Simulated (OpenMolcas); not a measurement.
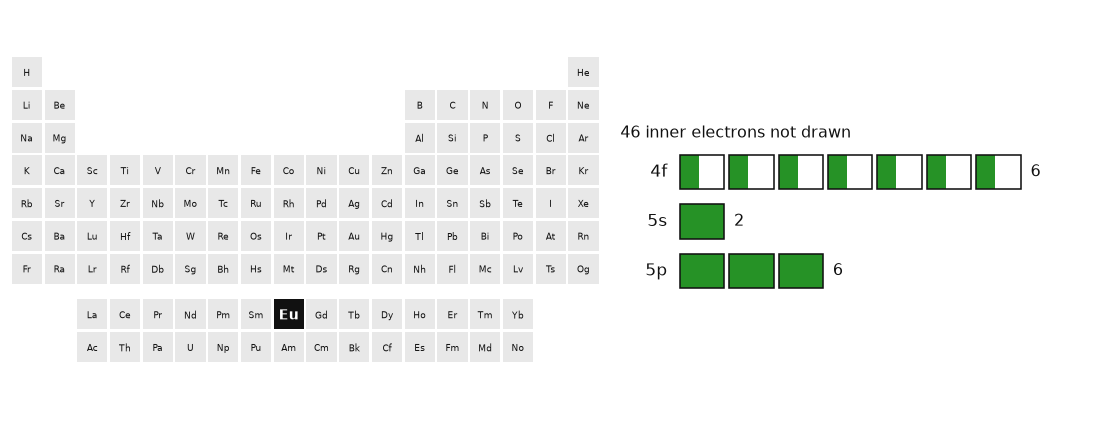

Figure 1. Left, the place of europium in the periodic table; right, the outer shells of the leading configuration of the lowest level: a box for each of the 2l + 1 orbitals, shaded by the share of the shell that is filled, with the electron count at the right.

## Multiconfigurational calculation: Eu³⁺ (part 1 of 2)

- system: Eu³⁺, among 6 point charges of −1 e at 2.45 Å, octahedron (Oh), whose field is part of the energies.
- method: state-averaged CASSCF, active space 6 electrons in the shell 4f, basis ANO-RCC-VDZP, DKH2 scalar Hamiltonian, spin-orbit coupling by RASSI with atomic mean-field integrals (OpenMolcas)

The input:
```
&GATEWAY
Coord
1

Eu 0.0 0.0 0.0
Basis=ANO-RCC-VDZP
Group=XYZ
NoMove
AngMom=0.0 0.0 0.0
AMFI
XField
3 Angstrom 0
2.450000 0.000000 0.000000 -1.000000
0.000000 2.450000 0.000000 -1.000000
0.000000 0.000000 2.450000 -1.000000
&SEWARD
&RASSCF
FileOrb=start.orb
Symmetry=1
Spin=7
nActEl=6 0 0
Inactive=15 12
Ras2=0 7
CIRoot=7 7 1
SDav=7
CIMx=300
Iter=120 100
PrWF=0.3
OrbListing=Nothing
MaxOrb=0
>>> COPY $Project.JobIph JOB001
&RASSCF
FileOrb=start.orb
Symmetry=1
Spin=5
nActEl=6 0 0
Inactive=15 12
Ras2=0 7
CIRoot=140 140 1
SDav=140
CIMx=300
Iter=120 100
PrWF=0.3
OrbListing=Nothing
MaxOrb=0
CIOnly
>>> COPY $Project.JobIph JOB002
&RASSCF
FileOrb=start.orb
Symmetry=1
Spin=3
nActEl=6 0 0
Inactive=15 12
Ras2=0 7
CIRoot=162 162 1
SDav=588
CIMx=300
Iter=120 100
PrWF=0.3
OrbListing=Nothing
MaxOrb=0
CIOnly
>>> COPY $Project.JobIph JOB003
&RASSI
NrOfJobIphs=3 7 77 3
1 2 3 4 5 6 7
1 2 3 4 5 6 7 8 9 10 11 12 13 14 15 16 17 18 19 20 21 22 23 24 25 26 27
28 29 30 31 32 33 34 35 36 37 38 39 40 41 42 43 44 45 46 47 48 49 50 51
52 53 54 55 56 57 58 59 60 61 62 63 64 65 66 67 68 69 70 71 72 73 74 75
76 77
1 2 3
IphNames
JOB001
JOB002
JOB003
EJob
SpinOrbit
DIPRint=1.0
SOCoupling=1000.0
Subsets=2
Property=9
'ANGMOM' 1 'ANGMOM' 2 'ANGMOM' 3 'MLTPL  1' 1 'MLTPL  1' 2 'MLTPL  1' 3
'AMFI' 1 'AMFI' 2 'AMFI' 3
SOProperty=3
'ANGMOM' 1 'ANGMOM' 2 'ANGMOM' 3
```

The file start.orb holds starting orbitals from an earlier step. A driver script formed the levels outside the program, from RASSI's spin-orbit matrix and the active-space energies, averaged over the components of each term or state.

Launched with:
```bash
OMP_NUM_THREADS=1 MOLCAS_MEM=2252 MOLCAS_PROJECT=a pymolcas a.inp > a.log  # once for each step of the input, in one work folder
```

Log (extracts):
```
--- SEWARD ---
Basis set label: EU.ANO-RCC...7S6P4D2F1G.

      Electronic valence basis set:
      ------------------
      Associated Effective Charge  63.000000 au
      Associated Actual Charge     63.000000 au
      Nuclear Model: Point charge

      Shell  nPrim  nBasis  Cartesian Spherical Contaminant
         s      25       7        X
         p      22       6        X
         d      15       4                 X
         f      11       2                 X
         g       4       1                 X
                  Relativistic Douglas-Kroll-Hess integrals:
                    - DKH order of Hamiltonian: 2
                    - DKH order of Properties : 0
                  Atomic mean-field integrals
--- RASSCF ---
Wave function specifications:
      -----------------------------

      Number of closed shell electrons          54
      Number of electrons in active shells       6
      Max number of holes in RAS1 space          0
      Max nr of electrons in RAS3 space          0
      Number of inactive orbitals               27
      Number of active orbitals                  7
      Number of secondary orbitals              34
      Spin quantum number                      3.0
      State symmetry                             1
Orbital specifications:
      -----------------------

      Symmetry species                           1   2
                                                ag  au
      Frozen orbitals                            0   0
      Inactive orbitals                         15  12
      Active orbitals                            0   7
      RAS1 orbitals                              0   0
      RAS2 orbitals                              0   7
      RAS3 orbitals                              0   0
      Secondary orbitals                        21  13
      Deleted orbitals                           0   0
      Number of basis functions                 36  32
      Number of CSFs                             7
      Number of root(s) required                 7
      Iter CI   SX   CI       RASSCF       Energy    max ROT     max BLB   max BLB  Level Ln srch  Step   QN
          iter iter root      energy       change     param      element    value   shift minimum  type update
 Nr of preliminary CI iterations:   1
      Total energies have been shifted. Add               -10000.00 au
        1   1    7    0  -837.25539631    0.00E+00  -9.37E-02   11  24 2 -2.97E-01*  0.00   0.00    SX    NO
        2   1    8    0  -837.36286184   -1.07E-01* -7.41E-02   11  24 1 -1.49E-01*  0.23   0.00    SX    NO
        3   1    7    0  -837.39168064   -2.88E-02* -5.30E-02    9  25 2  1.04E-01*  0.00   0.00    SX    NO
        4   1    8    0  -837.39980318   -8.12E-03* -4.27E-02   10  23 2  7.79E-02*  0.16   0.00    SX    NO
        5   1    7    0  -837.40648536   -6.68E-03* -1.67E-02    9  25 2  6.10E-02*  0.00   0.57    LS   YES
        6   1    7    0  -837.41564651   -9.16E-03* -1.77E-03    9  25 2  7.04E-03*  0.06   1.10    QN   YES
        7   1    6    0  -837.41572582   -7.93E-05* -1.37E-03   16  22 2  5.10E-04*  0.06   0.99    QN   YES
        8   1    6    0  -837.41572608   -2.69E-07* -6.47E-04   16  22 2 -4.44E-04*  0.06   0.53    LS   YES
        9   1    5    0  -837.41572718   -1.10E-06*  1.18E-05    7  23 2 -8.56E-05   0.06   1.00    QN   YES
       10   1    4    0  -837.41572719   -7.81E-09   3.38E-06   10  23 2  7.91E-06   0.06   1.08    QN   YES
      Convergence after 10 iterations
       11   1    4    0  -837.41572719   -1.35E-10   3.38E-06   12  29 2  7.64E-07   0.06   1.08    QN   YES
      Natural orbitals and occupation numbers for root  1
      sym 2:   1.000000   1.000000   1.000000  -0.000000   1.000000   1.000000   1.000000
      Natural orbitals and occupation numbers for root  2
      sym 2:  -0.000000   1.000000   1.000000   1.000000   1.000000   1.000000   1.000000
      Natural orbitals and occupation numbers for root  3
      sym 2:   1.000000   1.000000   1.000000   1.000000  -0.000000   1.000000   1.000000
::    RASSCF root number  1 Total energy: -10837.41625487
::    RASSCF root number  2 Total energy: -10837.41625487
::    RASSCF root number  3 Total energy: -10837.41625487
::    RASSCF root number  4 Total energy: -10837.41550665
::    RASSCF root number  5 Total energy: -10837.41550665
::    RASSCF root number  6 Total energy: -10837.41550665
::    RASSCF root number  7 Total energy: -10837.41480579
--- RASSCF ---
Wave function specifications:
      -----------------------------

      Number of closed shell electrons          54
      Number of electrons in active shells       6
      Max number of holes in RAS1 space          0
      Max nr of electrons in RAS3 space          0
      Number of inactive orbitals               27
      Number of active orbitals                  7
      Number of secondary orbitals              34
      Spin quantum number                      2.0
      State symmetry                             1
Orbital specifications:
      -----------------------

      Symmetry species                           1   2
                                                ag  au
      Frozen orbitals                            0   0
      Inactive orbitals                         15  12
      Active orbitals                            0   7
      RAS1 orbitals                              0   0
      RAS2 orbitals                              0   7
      RAS3 orbitals                              0   0
      Secondary orbitals                        21  13
      Deleted orbitals                           0   0
      Number of basis functions                 36  32
      Number of CSFs                           140
      Number of root(s) required               140
      Iter CI   SX   CI       RASSCF       Energy    max ROT     max BLB   max BLB  Level Ln srch  Step   QN
          iter iter root      energy       change     param      element    value   shift minimum  type update
 Nr of preliminary CI iterations:   1
        1   1    0    0-10837.19236542    0.00E+00   0.00E+00   14  27 2 -1.74E-02*  0.00   0.00    SX    NO
      Natural orbitals and occupation numbers for root  1
      sym 2:   0.818602   0.922660   0.895121   0.780677   0.773926   0.880453   0.928561
      Natural orbitals and occupation numbers for root  2
      sym 2:   0.910577   0.888991   0.772241   0.771936   0.922791   0.907456   0.826007
      Natural orbitals and occupation numbers for root  3
      sym 2:   0.772410   0.912682   0.906544   0.925157   0.818501   0.779389   0.885318
::    RASSCF root number  1 Total energy: -10837.30518866
::    RASSCF root number  2 Total energy: -10837.30518866
::    RASSCF root number  3 Total energy: -10837.30518866
::    RASSCF root number  4 Total energy: -10837.30497667
::    RASSCF root number  5 Total energy: -10837.30497667
::    RASSCF root number  6 Total energy: -10837.28978926
::    RASSCF root number  7 Total energy: -10837.28978926
::    RASSCF root number  8 Total energy: -10837.28978926
::    RASSCF root number  9 Total energy: -10837.28971721
::    RASSCF root number 10 Total energy: -10837.28971721
::    RASSCF root number 11 Total energy: -10837.28950405
::    RASSCF root number 12 Total energy: -10837.28950405
::    RASSCF root number 13 Total energy: -10837.28950405
::    RASSCF root number 14 Total energy: -10837.28919531
::    RASSCF root number 15 Total energy: -10837.28919531
::    RASSCF root number 16 Total energy: -10837.28919531
::    RASSCF root number 17 Total energy: -10837.28855218
::    RASSCF root number 18 Total energy: -10837.28855218
::    RASSCF root number 19 Total energy: -10837.28851850
::    RASSCF root number 20 Total energy: -10837.28851850
::    RASSCF root number 21 Total energy: -10837.28851850
::    RASSCF root number 22 Total energy: -10837.28846303
::    RASSCF root number 23 Total energy: -10837.28367630
::    RASSCF root number 24 Total energy: -10837.28354401
::    RASSCF root number 25 Total energy: -10837.28354401
::    RASSCF root number 26 Total energy: -10837.28354401
::    RASSCF root number 27 Total energy: -10837.28344535
::    RASSCF root number 28 Total energy: -10837.28344535
::    RASSCF root number 29 Total energy: -10837.28304571
::    RASSCF root number 30 Total energy: -10837.28304571
--- RASSCF ---
Wave function specifications:
      -----------------------------

      Number of closed shell electrons          54
      Number of electrons in active shells       6
      Max number of holes in RAS1 space          0
      Max nr of electrons in RAS3 space          0
      Number of inactive orbitals               27
      Number of active orbitals                  7
      Number of secondary orbitals              34
      Spin quantum number                      1.0
      State symmetry                             1
Orbital specifications:
      -----------------------

      Symmetry species                           1   2
                                                ag  au
      Frozen orbitals                            0   0
      Inactive orbitals                         15  12
      Active orbitals                            0   7
      RAS1 orbitals                              0   0
      RAS2 orbitals                              0   7
      RAS3 orbitals                              0   0
      Secondary orbitals                        21  13
      Deleted orbitals                           0   0
      Number of basis functions                 36  32
      Number of CSFs                           588
      Number of root(s) required               162
      Iter CI   SX   CI       RASSCF       Energy    max ROT     max BLB   max BLB  Level Ln srch  Step   QN
          iter iter root      energy       change     param      element    value   shift minimum  type update
 Nr of preliminary CI iterations:   1
        1   1    0    0-10837.18480373    0.00E+00   0.00E+00   14  27 2 -1.89E-02*  0.00   0.00    SX    NO
      Natural orbitals and occupation numbers for root  1
      sym 2:   0.849084   0.859609   0.868547   0.845840   0.848132   0.866008   0.862779
      Natural orbitals and occupation numbers for root  2
      sym 2:   0.848903   0.861688   0.864631   0.846456   0.847016   0.861075   0.870231
      Natural orbitals and occupation numbers for root  3
      sym 2:   0.848671   0.860986   0.864942   0.846989   0.846693   0.870092   0.861626
::    RASSCF root number  1 Total energy: -10837.21166714
::    RASSCF root number  2 Total energy: -10837.21166714
::    RASSCF root number  3 Total energy: -10837.21166714
::    RASSCF root number  4 Total energy: -10837.20635517
::    RASSCF root number  5 Total energy: -10837.20635517
::    RASSCF root number  6 Total energy: -10837.20635517
::    RASSCF root number  7 Total energy: -10837.20634367
::    RASSCF root number  8 Total energy: -10837.20634367
::    RASSCF root number  9 Total energy: -10837.20634367
::    RASSCF root number 10 Total energy: -10837.20630293
::    RASSCF root number 11 Total energy: -10837.20626656
::    RASSCF root number 12 Total energy: -10837.20626656
::    RASSCF root number 13 Total energy: -10837.20626656
::    RASSCF root number 14 Total energy: -10837.20625391
::    RASSCF root number 15 Total energy: -10837.20625391
::    RASSCF root number 16 Total energy: -10837.20624145
::    RASSCF root number 17 Total energy: -10837.20624145
::    RASSCF root number 18 Total energy: -10837.20624145
::    RASSCF root number 19 Total energy: -10837.20607352
::    RASSCF root number 20 Total energy: -10837.20607352
::    RASSCF root number 21 Total energy: -10837.20607352
::    RASSCF root number 22 Total energy: -10837.20606928
::    RASSCF root number 23 Total energy: -10837.20606928
::    RASSCF root number 24 Total energy: -10837.20606507
::    RASSCF root number 25 Total energy: -10837.20606507
::    RASSCF root number 26 Total energy: -10837.20606507
::    RASSCF root number 27 Total energy: -10837.20214645
::    RASSCF root number 28 Total energy: -10837.20210976
::    RASSCF root number 29 Total energy: -10837.20210976
::    RASSCF root number 30 Total energy: -10837.20210976
```

(Continued in part 2.) Outcome of the run: converged.

The OpenMolcas run behind this took 43 s (wall time) on one thread of Intel Xeon 6975P-C (Granite Rapids). The host was shared, so the time is rough.
